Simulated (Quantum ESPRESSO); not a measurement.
# Infrared spectrum of GaP from first principles

GaP in the cubic space group F4̄3m, with a = 5.502 Å. The modes were computed with PBE in Quantum ESPRESSO (a plane-wave cutoff of 748 eV and 8 × 8 × 8 k-points), at the computed lattice constants. Each line is drawn with a width of 8 cm⁻¹, chosen for the plot; the lines are those of transverse modes, and the longitudinal ones of polar modes lie higher.

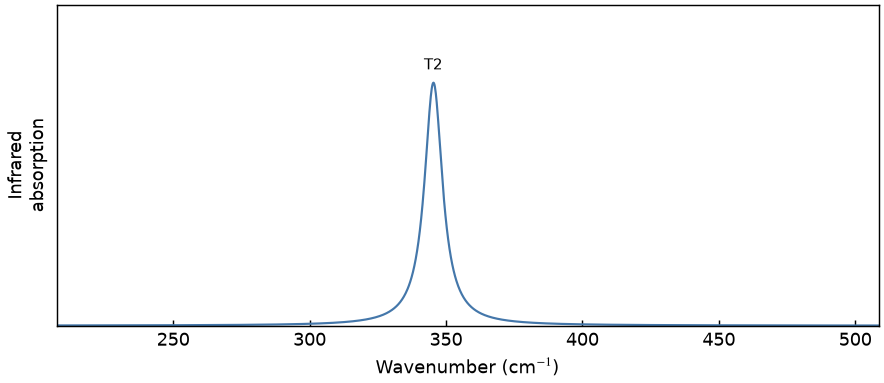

With two atoms in the primitive cell there are 3 optical modes. The two transverse ones lie at 345.4 cm⁻¹; the longitudinal one is lifted by its electric field.

Measured cost of this study's runs, whether or not they are used above (PBE, GaP, 2 atoms, k-mesh 8×8×8, cutoff 55 Ry), on shared hosts:

| program | run | hardware | wall time |
| --- | --- | --- | --- |
| Quantum ESPRESSO's pw.x | SCF | 4 MPI ranks of Intel Xeon Platinum 8375C at 2.90GHz (Ice Lake) | 8.2 s |
| Quantum ESPRESSO's ph.x | phonons by linear response | 4 MPI ranks of Intel Xeon Platinum 8375C at 2.90GHz (Ice Lake) | 2.1 min |
| Quantum ESPRESSO's dynmat.x | zone-centre modes, IR and Raman | 1 thread of Intel Xeon Platinum 8375C at 2.90GHz (Ice Lake) | 0.57 s |

Each time is that of one step. Some steps read the files of earlier runs, which need not all be listed here.

[This study's Quantum ESPRESSO runs used version 7.5.]
